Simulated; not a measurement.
# Si₂Ge₂H₁₀: one molecule under many settings

Aim: run Si₂Ge₂H₁₀ under a spread of inputs, and see what each costs and gives.

Computed with an electronic-structure code, Gaussian basis. Level: the settings change from run to run.

## Step 1: The relaxed structure

The geometry comes from an earlier relaxation with PBE0-D4 in a triple-zeta def2 set; it is a stationary point, not always the lowest conformer.

14 atoms, charge 0, spin multiplicity 1.

Atoms are counted from 1 here; the program's logs count them from 0.

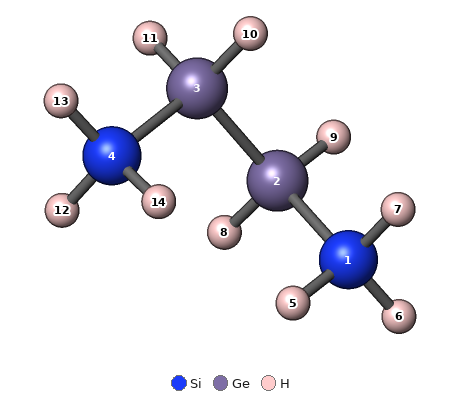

The geometry (silicon blue, germanium purple, hydrogen pink); atoms are numbered from 1 in the order of the file.

Geometry (Å):

```mol
Ge2H10Si2
  3D, bonds by distance, orders not assigned

 14 13  0  0  0  0  0  0  0  0999 V2000
   -1.7730    1.6043   -0.4971 Si  0  0
   -0.3790    0.9315    1.3082 Ge  0  0
    1.5644   -0.2496    0.4605 Ge  0  0
    0.8777   -2.1193   -0.8385 Si  0  0
   -2.2223    0.4023   -1.2490 H   0  0
   -2.9685    2.3435   -0.0118 H   0  0
   -1.0051    2.4825   -1.4193 H   0  0
   -1.1597   -0.0072    2.2480 H   0  0
    0.0646    2.1565    2.1298 H   0  0
    2.3912    0.7156   -0.4106 H   0  0
    2.4557   -0.7072    1.6305 H   0  0
    0.0479   -3.0288   -0.0045 H   0  0
    2.0472   -2.8760   -1.3591 H   0  0
    0.0589   -1.6481   -1.9872 H   0  0
  1  2  8  0
  2  3  8  0
  3  4  8  0
  1  5  8  0
  1  6  8  0
  1  7  8  0
  2  8  8  0
  2  9  8  0
  3 10  8  0
  3 11  8  0
  4 12  8  0
  4 13  8  0
  4 14  8  0
M  END
```

## Step 2: BLYP/def2-TZVPD

This run has unrestricted orbitals, D4 dispersion.

Input file in.yaml:

```yaml
crystal:
  periodic: [false, false, false]
  atoms:
    - {symbol: Si, position_ang: [-1.773019, 1.604297, -0.497069]}
    - {symbol: Ge, position_ang: [-0.379040, 0.931483, 1.308165]}
    - {symbol: Ge, position_ang: [1.564442, -0.249577, 0.460527]}
    - {symbol: Si, position_ang: [0.877749, -2.119271, -0.838501]}
    - {symbol: H, position_ang: [-2.222309, 0.402318, -1.248972]}
    - {symbol: H, position_ang: [-2.968546, 2.343478, -0.011844]}
    - {symbol: H, position_ang: [-1.005093, 2.482468, -1.419277]}
    - {symbol: H, position_ang: [-1.159719, -0.007205, 2.248024]}
    - {symbol: H, position_ang: [0.064592, 2.156452, 2.129819]}
    - {symbol: H, position_ang: [2.391219, 0.715570, -0.410619]}
    - {symbol: H, position_ang: [2.455712, -0.707167, 1.630466]}
    - {symbol: H, position_ang: [0.047928, -3.028773, -0.004457]}
    - {symbol: H, position_ang: [2.047164, -2.876004, -1.359083]}
    - {symbol: H, position_ang: [0.058910, -1.648068, -1.987171]}
basis:
  gaussian: {orbitals: def2-TZVPD}
magnetization: {spin_polarized: true, initial_magnetization: 0}
hamiltonian: {xc: {name: BLYP}, dispersion: d4}
output: {forces: true}
```

Command:

```console
$ dft run in.yaml --threads 4 --pin off --events-out ev --progress --plain --max-ram 11315MiB
```

Standard output, shortened:

```text
Functional definition: BLYP
  name "BLYP"
  cite "Becke, Phys. Rev. A 38, 3098 (1988) doi:10.1103/PhysRevA.38.3098"
  cite "Lee, Yang & Parr, Phys. Rev. B 37, 785 (1988) doi:10.1103/PhysRevB.37.785"
[...]
1806 factors; their error is unknown
[...]
mean field -128957.48855646 eV, -4739.1002939247 hartree, gradient 1.3e-5 eV, S^2 0.000000; 0 other end points of the search recorded, 0 dependent functions left out
[...]
reference -128957.48906048 eV, -4739.1003124470 hartree; 51, 51 occupied and 233, 233 virtual orbitals, 1806 factors
Total energy: -128958.23467089 eV, -4739.1277131241 hartree
Atom 0 at    -1.773019     1.604297    -0.497069 Å, force    -0.105453     0.044404    -0.107595 eV/Å
Atom 1 at    -0.379040     0.931483     1.308165 Å, force    -0.059032     0.054492     0.025384 eV/Å
Atom 2 at     1.564442    -0.249577     0.460527 Å, force     0.065330    -0.052200    -0.015352 eV/Å
Atom 3 at     0.877749    -2.119271    -0.838501 Å, force    -0.030168    -0.121382    -0.095769 eV/Å
Atom 4 at    -2.222309     0.402318    -1.248972 Å, force    -0.017131    -0.037004    -0.029057 eV/Å
Atom 5 at    -2.968546     2.343478    -0.011844 Å, force    -0.055120     0.033585     0.007119 eV/Å
Atom 6 at    -1.005093     2.482468    -1.419277 Å, force     0.025220     0.032818    -0.041643 eV/Å
Atom 7 at    -1.159719    -0.007205     2.248024 Å, force    -0.095506    -0.108828     0.131331 eV/Å
Atom 8 at     0.064592     2.156452     2.129819 Å, force     0.043943     0.155972     0.122884 eV/Å
Atom 9 at     2.391219     0.715570    -0.410619 Å, force     0.116698     0.120453    -0.099788 eV/Å
Atom 10 at     2.455712    -0.707167     1.630466 Å, force     0.134426    -0.052857     0.143363 eV/Å
Atom 11 at     0.047928    -3.028773    -0.004457 Å, force    -0.034989    -0.037800     0.026904 eV/Å
Atom 12 at     2.047164    -2.876004    -1.359083 Å, force     0.040813    -0.041471    -0.027853 eV/Å
Atom 13 at     0.058910    -1.648068    -1.987171 Å, force    -0.029031     0.009818    -0.039927 eV/Å
Dipole moment:    -0.001286    -0.000673    -0.001752 e Å
```

Run time: 9 s. Hardware: 4 threads of Arm Neoverse V2, shared host.

Largest force 0.204 eV/Å, dipole 0.01 D, ⟨S²⟩ 0.000.

## Step 3: wB97/def2-TZVPP

Options: atoms shaken by 0.08 Å.

Input file in.yaml:

```yaml
crystal:
  periodic: [false, false, false]
  atoms:
    - {symbol: Si, position_ang: [-1.813987, 1.645493, -0.459685]}
    - {symbol: Ge, position_ang: [-0.362937, 1.121426, 1.378433]}
    - {symbol: Ge, position_ang: [1.528571, -0.246301, 0.537140]}
    - {symbol: Si, position_ang: [0.901744, -2.064129, -0.730625]}
    - {symbol: H, position_ang: [-2.313300, 0.385528, -1.406789]}
    - {symbol: H, position_ang: [-2.929859, 2.426537, 0.064530]}
    - {symbol: H, position_ang: [-0.943454, 2.487187, -1.439031]}
    - {symbol: H, position_ang: [-1.305820, -0.054610, 2.188217]}
    - {symbol: H, position_ang: [0.259130, 2.181603, 2.247131]}
    - {symbol: H, position_ang: [2.366738, 0.719865, -0.383863]}
    - {symbol: H, position_ang: [2.498400, -0.789352, 1.506813]}
    - {symbol: H, position_ang: [0.011419, -3.007141, -0.112922]}
    - {symbol: H, position_ang: [2.052107, -2.895835, -1.345392]}
    - {symbol: H, position_ang: [0.039530, -1.634269, -2.072491]}
basis:
  gaussian: {orbitals: def2-TZVPP}
hamiltonian: {xc: {name: wB97}}
output: {forces: true}
```

Launched as before.

Standard output, shortened:

```text
Functional definition: wB97
  name "wB97"
  cite "Chai & Head-Gordon, J. Chem. Phys. 128, 084106 (2008) doi:10.1063/1.2834918"
  cite "Becke, J. Chem. Phys. 107, 8554 (1997) doi:10.1063/1.475007"
[...]
  # The coefficients of nought are those of the uniform gas.
[...]
      + integral(e_c_pw_opposite_spin*poly(b97_u_opposite, 1, cos1, cos2, cos3, cos4))
1882 factors; their error is unknown
611 factors; integrals over basis functions are off by at most 3.0e-5 eV
[...]
mean field -128962.18197081 eV, -4739.2727737207 hartree, gradient 7.2e-5 eV, S^2 0.000000; 0 other end points of the search recorded, 0 dependent functions left out
[...]
reference -128962.18195508 eV, -4739.2727731429 hartree; 51, 51 occupied and 269, 269 virtual orbitals, 1882 factors
Total energy: -128962.18195508 eV, -4739.2727731429 hartree
[...]
Atom 4 at    -2.313300     0.385528    -1.406789 Å, force     0.652061     1.520286     1.620422 eV/Å
Atom 5 at    -2.929859     2.426537     0.064530 Å, force    -0.393257     0.151712    -0.023901 eV/Å
Atom 6 at    -0.943454     2.487187    -1.439031 Å, force    -0.787687    -0.451488     0.718160 eV/Å
Atom 7 at    -1.305820    -0.054610     2.188217 Å, force     1.183283     1.612515    -0.565054 eV/Å
Atom 8 at     0.259130     2.181603     2.247131 Å, force    -0.235563     0.378520     0.253050 eV/Å
Atom 9 at     2.366738     0.719865    -0.383863 Å, force    -0.317057    -0.420011     0.285598 eV/Å
Atom 10 at     2.498400    -0.789352     1.506813 Å, force     0.589104    -0.214773     1.025430 eV/Å
Atom 11 at     0.011419    -3.007141    -0.112922 Å, force    -0.468948    -0.512902     0.727772 eV/Å
Atom 12 at     2.052107    -2.895835    -1.345392 Å, force    -0.533959     0.673789     0.615025 eV/Å
Atom 13 at     0.039530    -1.634269    -2.072491 Å, force     1.096346    -0.273575     1.720425 eV/Å
Dipole moment:    -0.061976     0.227401     0.222915 e Å
```

Run time: 13 s. Hardware: 4 threads of Arm Neoverse V2, shared host; peak memory 0.98 GiB.

Largest force 3.628 eV/Å, dipole 1.56 D.

## Step 4: wPBEh/def2-mTZVPP

Set apart from the defaults: coordinates scaled by 1.12, finite nuclei, relativity set to scalar.

Input file in.yaml:

```yaml
crystal:
  periodic: [false, false, false]
  atoms:
    - {symbol: Si, position_ang: [-1.985782, 1.796812, -0.556717]}
    - {symbol: Ge, position_ang: [-0.424524, 1.043261, 1.465145]}
    - {symbol: Ge, position_ang: [1.752176, -0.279526, 0.515790]}
    - {symbol: Si, position_ang: [0.983078, -2.373584, -0.939121]}
    - {symbol: H, position_ang: [-2.488987, 0.450596, -1.398849]}
    - {symbol: H, position_ang: [-3.324771, 2.624695, -0.013265]}
    - {symbol: H, position_ang: [-1.125704, 2.780364, -1.589590]}
    - {symbol: H, position_ang: [-1.298885, -0.008070, 2.517787]}
    - {symbol: H, position_ang: [0.072344, 2.415227, 2.385397]}
    - {symbol: H, position_ang: [2.678165, 0.801439, -0.459893]}
    - {symbol: H, position_ang: [2.750397, -0.792027, 1.826122]}
    - {symbol: H, position_ang: [0.053680, -3.392226, -0.004992]}
    - {symbol: H, position_ang: [2.292823, -3.221125, -1.522173]}
    - {symbol: H, position_ang: [0.065979, -1.845837, -2.225631]}
basis:
  gaussian: {orbitals: def2-mTZVPP, nuclear_model: gaussian}
hamiltonian: {xc: {name: wPBEh}, pseudopotentials: {relativity: scalar}}
output: {forces: true}
```

Launched as before.

Standard output, shortened:

```text
Functional definition: wPBEh
  name "wPBEh"
  cite "Heyd, Scuseria & Ernzerhof, J. Chem. Phys. 118, 8207 (2003) doi:10.1063/1.1564060"
  cite "Krukau, Vydrov, Izmaylov & Scuseria, J. Chem. Phys. 125, 224106 (2006) doi:10.1063/1.2404663"
  cite "Heyd & Scuseria, J. Chem. Phys. 120, 7274 (2004) doi:10.1063/1.1668634"
  cite "Ernzerhof & Perdew, J. Chem. Phys. 109, 3313 (1998) doi:10.1063/1.476928"
  cite "Perdew, Burke & Ernzerhof, Phys. Rev. Lett. 77, 3865 (1996) doi:10.1103/PhysRevLett.77.3865"
  parent pbe
[...]
1652 factors; integrals over basis functions are off by at most 1.3e-3 eV
151 factors; integrals over basis functions are off by at most 5.2e-7 eV
[...]
mean field -129894.47798121 eV, -4773.5340201699 hartree, gradient 2.2e-5 eV, S^2 0.000000; 0 other end points of the search recorded, 0 dependent functions left out
[...]
Atom 4 at    -2.488987     0.450596    -1.398849 Å, force     0.679164     1.813921     1.140031 eV/Å
Atom 5 at    -3.324771     2.624695    -0.013265 Å, force     1.802341    -1.114540    -0.721632 eV/Å
Atom 6 at    -1.125704     2.780364    -1.589590 Å, force    -1.164368    -1.328044     1.398689 eV/Å
Atom 7 at    -1.298885    -0.008070     2.517787 Å, force     1.073930     1.306500    -1.279707 eV/Å
Atom 8 at     0.072344     2.415227     2.385397 Å, force    -0.614443    -1.681149    -1.114045 eV/Å
Atom 9 at     2.678165     0.801439    -0.459893 Å, force    -1.121424    -1.334058     1.208758 eV/Å
Atom 10 at     2.750397    -0.792027     1.826122 Å, force    -1.209194     0.633230    -1.606684 eV/Å
Atom 11 at     0.053680    -3.392226    -0.004992 Å, force     1.259935     1.376899    -1.262387 eV/Å
Atom 12 at     2.292823    -3.221125    -1.522173 Å, force    -1.754754     1.145886     0.787400 eV/Å
Atom 13 at     0.065979    -1.845837    -2.225631 Å, force     1.239482    -0.708761     1.735536 eV/Å
Dipole moment:    -0.020836    -0.011866    -0.030888 e Å
```

It took 4.1 s on 4 threads of Arm Neoverse V2, shared host.

Largest force 2.253 eV/Å, dipole 0.19 D.

## Step 5: B3LYP/x2c-TZVPPall

Set apart from the defaults: multiplicity 3, density fitting with def2-universal-jkfit, high accuracy.

Input file in.yaml:

```yaml
crystal:
  periodic: [false, false, false]
  atoms:
    - {symbol: Si, position_ang: [-1.773019, 1.604297, -0.497069]}
    - {symbol: Ge, position_ang: [-0.379040, 0.931483, 1.308165]}
    - {symbol: Ge, position_ang: [1.564442, -0.249577, 0.460527]}
    - {symbol: Si, position_ang: [0.877749, -2.119271, -0.838501]}
    - {symbol: H, position_ang: [-2.222309, 0.402318, -1.248972]}
    - {symbol: H, position_ang: [-2.968546, 2.343478, -0.011844]}
    - {symbol: H, position_ang: [-1.005093, 2.482468, -1.419277]}
    - {symbol: H, position_ang: [-1.159719, -0.007205, 2.248024]}
    - {symbol: H, position_ang: [0.064592, 2.156452, 2.129819]}
    - {symbol: H, position_ang: [2.391219, 0.715570, -0.410619]}
    - {symbol: H, position_ang: [2.455712, -0.707167, 1.630466]}
    - {symbol: H, position_ang: [0.047928, -3.028773, -0.004457]}
    - {symbol: H, position_ang: [2.047164, -2.876004, -1.359083]}
    - {symbol: H, position_ang: [0.058910, -1.648068, -1.987171]}
basis:
  gaussian: {orbitals: x2c-TZVPPall, fitting: {mean_field: def2-universal-jkfit}}
magnetization: {spin_polarized: true, initial_magnetization: 2}
hamiltonian: {xc: {name: B3LYP}}
accuracy: high
```

Same command.

Standard output, shortened:

```text
Functional definition: B3LYP
  name "B3LYP"
  cite "Stephens, Devlin, Chabalowski & Frisch, J. Phys. Chem. 98, 11623 (1994) doi:10.1021/j100096a001"
  cite "Becke, Phys. Rev. A 38, 3098 (1988) doi:10.1103/PhysRevA.38.3098"
  cite "Lee, Yang & Parr, Phys. Rev. B 37, 785 (1988) doi:10.1103/PhysRevB.37.785"
  cite "Vosko, Wilk & Nusair, Can. J. Phys. 58, 1200 (1980) doi:10.1139/p80-159"
[...]
968 factors; integrals over basis functions are off by at most 1.1e0 eV
[...]
mean field -130173.89113420 eV, -4783.8022641493 hartree, gradient 7.1e-8 eV, S^2 2.004138; 7 other end points of the search recorded, 0 dependent functions left out
reference -130173.89119291 eV, -4783.8022663071 hartree; 52, 50 occupied and 268, 270 virtual orbitals, 968 factors
Total energy: -130173.89119291 eV, -4783.8022663071 hartree
Relativity: scalar
```

It took 54 s on 4 threads of Arm Neoverse V2, shared host; peak memory 1.4 GiB.

⟨S²⟩ 2.004.

## Step 6: revPBE0/aug-cc-pVDZ

Set apart from the defaults: unrestricted orbitals, D3(BJ) dispersion.

Edit in.yaml of step 5 so:

```diff
@@ -18,5 +18,5 @@
 basis:
-  gaussian: {orbitals: x2c-TZVPPall, fitting: {mean_field: def2-universal-jkfit}}
-magnetization: {spin_polarized: true, initial_magnetization: 2}
-hamiltonian: {xc: {name: B3LYP}}
-accuracy: high
+  gaussian: {orbitals: aug-cc-pVDZ}
+magnetization: {spin_polarized: true, initial_magnetization: 0}
+hamiltonian: {xc: {name: revPBE0}, dispersion: d3bj}
+output: {forces: true}
```

Launched as before.

Standard output, shortened:

```text
Functional definition: revPBE0
  name "revPBE0"
  cite "Zhang & Yang, Phys. Rev. Lett. 80, 890 (1998) doi:10.1103/PhysRevLett.80.890"
  cite "Adamo & Barone, J. Chem. Phys. 110, 6158 (1999) doi:10.1063/1.478522"
  cite "Perdew, Burke & Ernzerhof, Phys. Rev. Lett. 77, 3865 (1996) doi:10.1103/PhysRevLett.77.3865"
[...]
2210 factors; integrals over basis functions are off by at most 6.5e-4 eV
[...]
mean field -128942.51212790 eV, -4738.5499203266 hartree, gradient 2.1e-5 eV, S^2 0.000000; 0 other end points of the search recorded, 0 dependent functions left out
[...]
reference -128942.51222383 eV, -4738.5499238517 hartree; 51, 51 occupied and 165, 165 virtual orbitals, 2210 factors
Total energy: -128943.24057393 eV, -4738.5766902243 hartree
Atom 0 at    -1.773019     1.604297    -0.497069 Å, force     0.051074    -0.033020     0.055457 eV/Å
[...]
Atom 4 at    -2.222309     0.402318    -1.248972 Å, force    -0.057313    -0.174768    -0.098302 eV/Å
Atom 5 at    -2.968546     2.343478    -0.011844 Å, force    -0.170450     0.105178     0.080071 eV/Å
Atom 6 at    -1.005093     2.482468    -1.419277 Å, force     0.118853     0.125035    -0.128389 eV/Å
Atom 7 at    -1.159719    -0.007205     2.248024 Å, force    -0.039217    -0.048760     0.037632 eV/Å
Atom 8 at     0.064592     2.156452     2.129819 Å, force     0.022332     0.063654     0.034566 eV/Å
Atom 9 at     2.391219     0.715570    -0.410619 Å, force     0.032838     0.044519    -0.047194 eV/Å
Atom 10 at     2.455712    -0.707167     1.630466 Å, force     0.039954    -0.027249     0.058488 eV/Å
Atom 11 at     0.047928    -3.028773    -0.004457 Å, force    -0.119343    -0.124174     0.127919 eV/Å
Atom 12 at     2.047164    -2.876004    -1.359083 Å, force     0.175642    -0.102109    -0.071312 eV/Å
Atom 13 at     0.058910    -1.648068    -1.987171 Å, force    -0.113653     0.075630    -0.157876 eV/Å
Dipole moment:    -0.001542    -0.000819    -0.002142 e Å
```

Wall time 12 s (4 threads of Arm Neoverse V2, shared host); peak memory 1.3 GiB.

Largest force 0.216 eV/Å, dipole 0.01 D, ⟨S²⟩ 0.000.

## Step 7: rPW86-PBE/def2-TZVPD

Options: atoms shaken by 0.03 Å, rVV10 dispersion.

Input file in.yaml:

```yaml
crystal:
  periodic: [false, false, false]
  atoms:
    - {symbol: Si, position_ang: [-1.782566, 1.598720, -0.489632]}
    - {symbol: Ge, position_ang: [-0.374332, 1.004379, 1.295124]}
    - {symbol: Ge, position_ang: [1.572540, -0.205307, 0.425660]}
    - {symbol: Si, position_ang: [0.873383, -2.133524, -0.870601]}
    - {symbol: H, position_ang: [-2.220530, 0.454076, -1.251579]}
    - {symbol: H, position_ang: [-2.996234, 2.330695, -0.040261]}
    - {symbol: H, position_ang: [-1.064337, 2.495505, -1.431263]}
    - {symbol: H, position_ang: [-1.229661, -0.010168, 2.226911]}
    - {symbol: H, position_ang: [0.113419, 2.146682, 2.141998]}
    - {symbol: H, position_ang: [2.395732, 0.747491, -0.384312]}
    - {symbol: H, position_ang: [2.455056, -0.698359, 1.586049]}
    - {symbol: H, position_ang: [0.019241, -3.120820, 0.011073]}
    - {symbol: H, position_ang: [2.079549, -2.790665, -1.387862]}
    - {symbol: H, position_ang: [0.042347, -1.699837, -1.940142]}
basis:
  gaussian: {orbitals: def2-TZVPD}
hamiltonian: {xc: {name: rPW86-PBE}, dispersion: rvv10}
output: {forces: true}
```

The command is unchanged.

Standard output, shortened:

```text
Functional definition: rPW86-PBE+rVV10
  name "rPW86-PBE+rVV10"
  cite "Murray, Lee & Langreth, J. Chem. Theory Comput. 5, 2754 (2009) doi:10.1021/ct900365q"
  cite "Perdew, Burke & Ernzerhof, Phys. Rev. Lett. 77, 3865 (1996) doi:10.1103/PhysRevLett.77.3865"
  cite "Vydrov & Van Voorhis, J. Chem. Phys. 133, 244103 (2010) doi:10.1063/1.3521275"
  cite "Sabatini, Gorni & de Gironcoli, Phys. Rev. B 87, 041108(R) (2013) doi:10.1103/PhysRevB.87.041108"
  parent "pbe"
[...]
1806 factors; their error is unknown
[...]
mean field -129006.03906775 eV, -4740.8844923058 hartree, gradient 4.8e-5 eV, S^2 0.000000; 0 other end points of the search recorded, 0 dependent functions left out
[...]
reference -129006.03923990 eV, -4740.8844986324 hartree; 51, 51 occupied and 233, 233 virtual orbitals, 1806 factors
Total energy: -129006.03923990 eV, -4740.8844986324 hartree
[...]
Atom 4 at    -2.220530     0.454076    -1.251579 Å, force    -0.202611    -0.843574    -0.371639 eV/Å
Atom 5 at    -2.996234     2.330695    -0.040261 Å, force    -0.083395     0.033280     0.108417 eV/Å
Atom 6 at    -1.064337     2.495505    -1.431263 Å, force     0.124014     0.086968    -0.073143 eV/Å
Atom 7 at    -1.229661    -0.010168     2.226911 Å, force     0.520485     0.564143    -0.415721 eV/Å
Atom 8 at     0.113419     2.146682     2.141998 Å, force     0.131156     0.678729     0.454115 eV/Å
Atom 9 at     2.395732     0.747491    -0.384312 Å, force     0.532936     0.578966    -0.593448 eV/Å
Atom 10 at     2.455056    -0.698359     1.586049 Å, force     0.135814    -0.043431     0.206137 eV/Å
Atom 11 at     0.019241    -3.120820     0.011073 Å, force     0.730240     0.717032    -0.612529 eV/Å
Atom 12 at     2.079549    -2.790665    -1.387862 Å, force     0.257980    -0.315281    -0.172394 eV/Å
Atom 13 at     0.042347    -1.699837    -1.940142 Å, force    -0.756635     0.382650    -1.082280 eV/Å
Dipole moment:     0.039590     0.012909    -0.035876 e Å
```

Run time: 16 s. Hardware: 4 threads of Arm Neoverse V2, shared host.

Largest force 1.962 eV/Å, dipole 0.26 D.

(Continued in part 2 of 2.)
